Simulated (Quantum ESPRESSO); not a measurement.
## Collinear magnetic orders of CoTe with Quantum ESPRESSO

A self-consistent run ends on one state, which hangs on the start. Several orders of CoTe are started in Quantum ESPRESSO and their energies compared.

Method: PBEsol with U = 3.5 eV on Co d (ortho-atomic projectors); plane waves with GBRV 1.5 PBEsol potentials, no spin-orbit coupling, in Quantum ESPRESSO 7.5.

The database entry behind the starting cell differs from later determinations by our own check (0.1 to 0.3 % short, probably kX units), so it need not match the best structure at ambient conditions.

## (1) Starting point

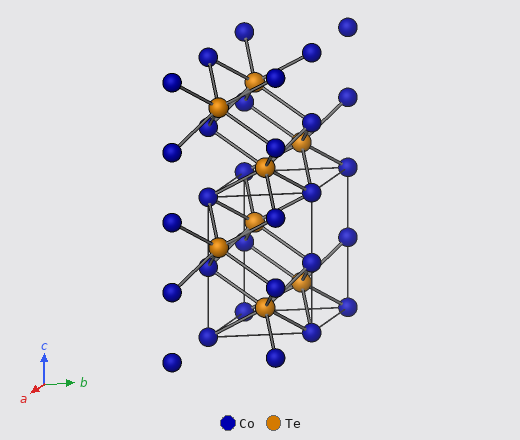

The cell as given, slightly off an axis (cobalt blue, tellurium orange). 2×1×2 cells are drawn. Bonds to atoms that aren't drawn are left out. Some periodic images of atoms are drawn too.

The cell comes from the Crystallography Open Database.

## (2) Start 1: ferro ++

The signs are those of the starting moments on the seeded atoms, the atoms that are given a moment.

pw.in

```
&CONTROL
  calculation = 'scf'
  prefix = 'pwscf'
  outdir = './tmp'
  pseudo_dir = './pseudo'
  disk_io = 'nowf'
/
&SYSTEM
  ibrav = 0
  celldm(1) = 8
  nat = 4
  ntyp = 2
  ecutwfc = 40
  ecutrho = 280
  nbnd = 35
  occupations = 'smearing'
  smearing = 'fd'
  degauss = 0.00367493
  nspin = 2
  starting_magnetization(1) = 0.1765
  starting_magnetization(2) = 0
/
&ELECTRONS
  conv_thr = 8d-09
  electron_maxstep = 150
  mixing_beta = 0.3
/
ATOMIC_SPECIES
Co     58.9332 co_pbesol_v1.2.uspp.F.UPF
Te    127.6000 te_pbesol_v1.uspp.F.UPF
CELL_PARAMETERS alat
   0.9179344650370    0.0000000000000    0.0000000000000
  -0.4589672325185    0.7949545657298    0.0000000000000
   0.0000000000000    0.0000000000000    1.2661165034993
ATOMIC_POSITIONS crystal
Co      0.0000000000    0.0000000000    0.0000000000
Co      0.0000000000    0.0000000000    0.5000000000
Te      0.3333333333    0.6666666667    0.2500000000
Te      0.6666666667    0.3333333333    0.7500000000
K_POINTS automatic
6 6 6 0 0 0
HUBBARD {ortho-atomic}
U Co-3d 3.5000
```

Run with:

```
$ OMP_NUM_THREADS=1 mpirun -n 4 pw.x -nk 4 -in pw.in > pw.out
```

Log:

```text
Program PWSCF v.7.5 starts

     Message from routine setup:
     using ibrav=0 with symmetry is DISCOURAGED, use correct ibrav instead

     K-points division:     npool     =       4
     Subspace diagonalization in iterative solution of the eigenvalue problem:

     G-vector sticks info
     --------------------
     sticks:   dense  smooth     PW     G-vecs:    dense   smooth      PW
     Sum        1039     595    187                37511    16151    2693

     Using Slab Decomposition

     bravais-lattice index     =            0
     lattice parameter (alat)  =       8.0000  a.u.
     unit-cell volume          =     473.0397 (a.u.)^3
     number of atoms/cell      =            4
     number of atomic types    =            2
     number of electrons       =        46.00
     number of Kohn-Sham states=           35
     kinetic-energy cutoff     =      40.0000  Ry
     charge density cutoff     =     280.0000  Ry
     scf convergence threshold =      8.0E-09
     mixing beta               =       0.3000
     number of iterations used =            8  plain     mixing
     Exchange-correlation= SLA  PW   PSX  PSC
                           (   1   4  10   8   0   0   0)
     Hubbard projectors: ortho-atomic
     Hubbard parameters of DFT+U (Dudarev formulation) in eV:
     U(Co-3d) =  3.5000

     Internal variables: lda_plus_u =T, lda_plus_u_kind = 0

     Internal variables: orbital_resolved =F, hub_pot_fix =F, apply_U = F

     celldm(1)=   8.000000  celldm(2)=   0.000000  celldm(3)=   0.000000
     celldm(4)=   0.000000  celldm(5)=   0.000000  celldm(6)=   0.000000

     crystal axes: (cart. coord. in units of alat)
               a(1) = (   0.917934   0.000000   0.000000 )
               a(2) = (  -0.458967   0.794955   0.000000 )
               a(3) = (   0.000000   0.000000   1.266117 )

     reciprocal axes: (cart. coord. in units 2 pi/alat)
               b(1) = (  1.089402  0.628967 -0.000000 )
               b(2) = (  0.000000  1.257934  0.000000 )
               b(3) = (  0.000000 -0.000000  0.789817 )

     PseudoPot. # 1 for Co read from file:
     co_pbesol_v1.2.uspp.F.UPF
     Pseudo is Ultrasoft + core correction, Zval = 17.0
     Generated by new atomic code, or converted to UPF format
     Using radial grid of  863 points,  6 beta functions with:
                l(1) =   0
                l(2) =   0
                l(3) =   1
                l(4) =   1
                l(5) =   2
                l(6) =   2
     Q(r) pseudized with  8 coefficients,  rinner =    1.200   1.200   1.200
                                                       1.200   1.200

     PseudoPot. # 2 for Te read from file:
     te_pbesol_v1.uspp.F.UPF
     Pseudo is Ultrasoft + core correction, Zval =  6.0
     Generated by new atomic code, or converted to UPF format
     Using radial grid of  891 points,  5 beta functions with:
                l(1) =   0
                l(2) =   0
                l(3) =   1
                l(4) =   1
                l(5) =   2
     Q(r) pseudized with  6 coefficients,  rinner =    1.800   1.800   1.800
                                                       1.800   1.800

     atomic species   valence    mass     pseudopotential
     Co               17.00    58.93320     Co( 1.00)
     Te                6.00   127.60000     Te( 1.00)

     Starting magnetic structure
     atomic species   magnetization
     Co              0.176
     Te              0.000

     24 Sym. Ops., with inversion, found (12 have fractional translation)

   Cartesian axes

     site n.     atom                  positions (alat units)
         1        Co     tau(   1) = (   0.0000000   0.0000000   0.0000000  )
         2        Co     tau(   2) = (   0.0000000   0.0000000   0.6330583  )
         3        Te     tau(   3) = (  -0.0000000   0.5299697   0.3165291  )
         4        Te     tau(   4) = (   0.4589672   0.2649849   0.9495874  )

     number of k points=    28  Fermi-Dirac smearing, width (Ry)=  0.0037
                       cart. coord. in units 2pi/alat
        k(    1) = (   0.0000000   0.0000000   0.0000000), wk =   0.0046296
        k(    2) = (   0.0000000   0.0000000   0.1316361), wk =   0.0092593
        k(    3) = (   0.0000000   0.0000000   0.2632722), wk =   0.0092593
        k(    4) = (   0.0000000   0.0000000  -0.3949084), wk =   0.0046296
        k(    5) = (   0.0000000   0.2096556   0.0000000), wk =   0.0277778
        [... 23 further k-points ...]

     Dense  grid:    37511 G-vectors     FFT dimensions: (  40,  40,  54)

     Smooth grid:    16151 G-vectors     FFT dimensions: (  30,  30,  48)

     Check: negative core charge=   -0.000012
     Generating pointlists ...
     new r_m :   0.2546 (alat units)  2.0371 (a.u.) for type    1
     new r_m :   0.2546 (alat units)  2.0371 (a.u.) for type    2

     Initial potential from superposition of free atoms

     starting charge      43.9996, renormalised to      46.0000

     STARTING HUBBARD OCCUPATIONS:

     =================== HUBBARD OCCUPATIONS ===================
     ------------------------ ATOM    1 ------------------------
     Tr[ns(  1)] (up, down, total) =   5.00000  2.00000  7.00000
     Atomic magnetic moment for atom   1 =   3.00000
     [... lines left out ...]
     ------------------------ ATOM    2 ------------------------
     Tr[ns(  2)] (up, down, total) =   5.00000  2.00000  7.00000
     Atomic magnetic moment for atom   2 =   3.00000
     [... lines left out ...]
     Number of occupied Hubbard levels =   14.0000

     Atomic wfc used for Hubbard projectors are orthogonalized

     Starting wfcs are   34 randomized atomic wfcs +    1 random wfcs

     Self-consistent Calculation

     iteration #  1     ecut=    40.00 Ry     beta= 0.30
     Davidson diagonalization with overlap
     ethr =  1.00E-02,  avg # of iterations =  5.5

     =================== HUBBARD OCCUPATIONS ===================
     ------------------------ ATOM    1 ------------------------
     Tr[ns(  1)] (up, down, total) =   4.05262  0.89215  4.94476
     Atomic magnetic moment for atom   1 =   3.16047
     [... lines left out ...]
     ------------------------ ATOM    2 ------------------------
     Tr[ns(  2)] (up, down, total) =   4.05262  0.89215  4.94476
     Atomic magnetic moment for atom   2 =   3.16047
     [... lines left out ...]
     Number of occupied Hubbard levels =    9.8895

     total energy              =    -642.82117339 Ry
     estimated scf accuracy    <      18.53522618 Ry

     total magnetization       =     6.20 Bohr mag/cell
     absolute magnetization    =     6.48 Bohr mag/cell

     iteration #  2     ecut=    40.00 Ry     beta= 0.30
     Davidson diagonalization with overlap
     ethr =  1.00E-02,  avg # of iterations =  3.1

     total energy              =    -647.33034174 Ry
     estimated scf accuracy    <      19.89317122 Ry

     total magnetization       =     0.48 Bohr mag/cell
     absolute magnetization    =     0.52 Bohr mag/cell

     iteration #  3     ecut=    40.00 Ry     beta= 0.30
     Davidson diagonalization with overlap
     ethr =  1.00E-02,  avg # of iterations =  2.0

     total energy              =    -648.95726676 Ry
     estimated scf accuracy    <       0.35798980 Ry

     total magnetization       =     3.55 Bohr mag/cell
     absolute magnetization    =     3.82 Bohr mag/cell

     [... further iterations left out ...]

     iteration # 15     ecut=    40.00 Ry     beta= 0.30
     Davidson diagonalization with overlap
     ethr =  4.89E-09,  avg # of iterations =  2.3

     total energy              =    -649.12175779 Ry
     estimated scf accuracy    <       0.00000042 Ry

     total magnetization       =     2.34 Bohr mag/cell
     absolute magnetization    =     3.29 Bohr mag/cell

     iteration # 16     ecut=    40.00 Ry     beta= 0.30
     Davidson diagonalization with overlap
     ethr =  9.03E-10,  avg # of iterations =  1.7

     total energy              =    -649.12175788 Ry
     estimated scf accuracy    <       0.00000018 Ry

     total magnetization       =     2.34 Bohr mag/cell
     absolute magnetization    =     3.29 Bohr mag/cell

     iteration # 17     ecut=    40.00 Ry     beta= 0.30
     Davidson diagonalization with overlap
     ethr =  3.86E-10,  avg # of iterations =  1.8

     total energy              =    -649.12175812 Ry
     estimated scf accuracy    <       0.00000038 Ry

     total magnetization       =     2.34 Bohr mag/cell
     absolute magnetization    =     3.29 Bohr mag/cell

     iteration # 18     ecut=    40.00 Ry     beta= 0.30
     Davidson diagonalization with overlap
     ethr =  3.86E-10,  avg # of iterations =  1.8

     Magnetic moment per site  (integrated on atomic sphere of radius R)
     atom   1 (R=0.255)  charge= 15.9210  magn=  1.3968
     atom   2 (R=0.255)  charge= 15.9210  magn=  1.3968
     atom   3 (R=0.255)  charge=  2.9525  magn= -0.1260
     atom   4 (R=0.255)  charge=  2.9525  magn= -0.1260

     End of self-consistent calculation

     =================== HUBBARD OCCUPATIONS ===================
     ------------------------ ATOM    1 ------------------------
     Tr[ns(  1)] (up, down, total) =   4.65490  3.24090  7.89579
     Atomic magnetic moment for atom   1 =   1.41400
     [... lines left out ...]
     ------------------------ ATOM    2 ------------------------
     Tr[ns(  2)] (up, down, total) =   4.65490  3.24090  7.89579
     Atomic magnetic moment for atom   2 =   1.41400
     [... lines left out ...]
     Number of occupied Hubbard levels =   15.7916

     [... lines left out ...]
     the Fermi energy is    12.7068 ev

!    total energy              =    -649.12175828 Ry
     estimated scf accuracy    <          5.3E-09 Ry
     smearing contrib. (-TS)   =      -0.00082366 Ry
     internal energy E=F+TS    =    -649.12093463 Ry

     The total energy is F=E-TS. E is the sum of the following terms:
     one-electron contribution =    -479.02461110 Ry
     hartree contribution      =     263.62564958 Ry
     xc contribution           =     -93.98829218 Ry
     ewald contribution        =    -339.94943233 Ry
     Hubbard energy            =       0.21575140 Ry

     total magnetization       =     2.34 Bohr mag/cell
     absolute magnetization    =     3.29 Bohr mag/cell

     convergence has been achieved in  18 iterations

=------------------------------------------------------------------------------=
   JOB DONE.
=------------------------------------------------------------------------------=
```

The job ended after 36 s (4 MPI ranks of Intel Xeon Platinum 8259CL at 2.50GHz (Skylake/Cascade Lake), shared host; peak memory 0.5 GiB; 2.4 min of CPU time).

Spin moment in the atom's sphere by atom:

```
atom  spin moment in the atom's sphere (μB)
 Co1                                   1.40
 Co2                                   1.40
 Te3                                  -0.13
 Te4                                  -0.13
```

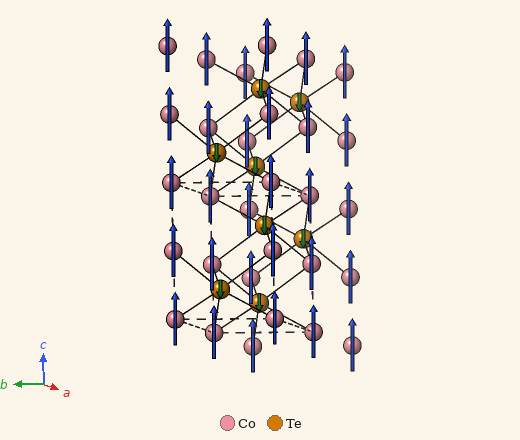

Spin moment in the atom's sphere as arrows, the longest 1.40 μB. Up and down stand for the sign. Arrows give size and sign along the axis of quantisation, drawn up and down the page. Each arrow also spans its atom, so small moments look longer than they are. The two directions have two colours. Bonds to atoms that aren't drawn are left out. 2×1×2 cells are drawn. Some periodic images of atoms are drawn too.

Read from the output:

```
smearing term TS       : 0.01121 eV
magnetization          : 2.339 μB
absolute magnetization : 3.289 μB
final state            : ferromagnetic
```

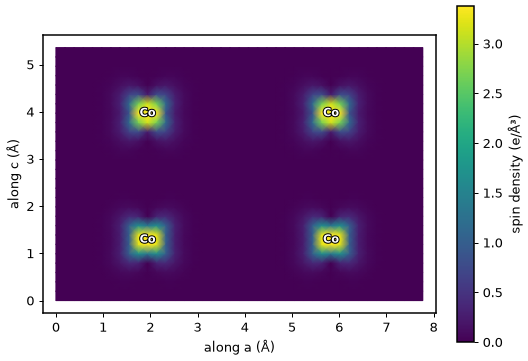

Spin density in the ac plane at fractional y = 0.000, with atoms of Co within 0.2 Å of it. The map starts off the cell's origin, so that atoms lie inside it.

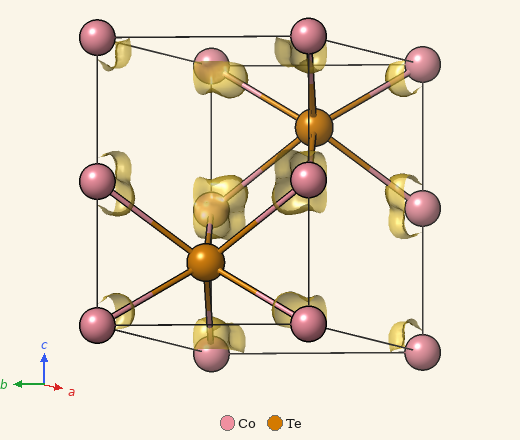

Surface of spin density = 0.23 e/Å³, which holds about 70 % of the integral of its size. Bonds to atoms that aren't drawn are left out.

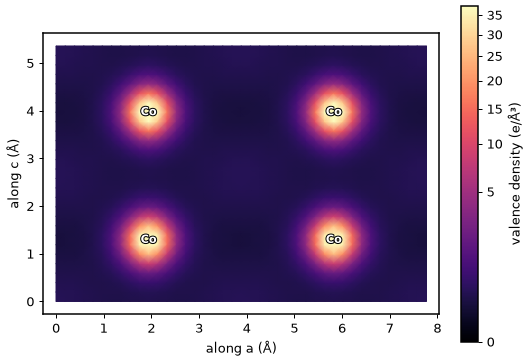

Valence density in the ac plane at fractional y = 0.000, with atoms of Co within 0.2 Å of it. It is the smooth field of the valence electrons, not physical close to the nuclei. The map starts off the cell's origin, so that atoms lie inside it. The colour scale is stretched toward low values.

(Part 1 of 2 ends here.)

[Logs and program files are shortened in this print: banners, set-up blocks, solver, clock and traceback lines can be left out without a mark of their own.]

[Logs are printed without paths, hosts, clocks, repeated set-up lines and the standing remarks that a program may print on its own settings, such as how far it seeks lower states.]

[Hosts, paths, dates, database ids (printed as entryN), source tags and the programs' standing remarks are cut or masked in the printed files.]

[Where a cell is said to come from a database of computed structures, the database is the Materials Project.]
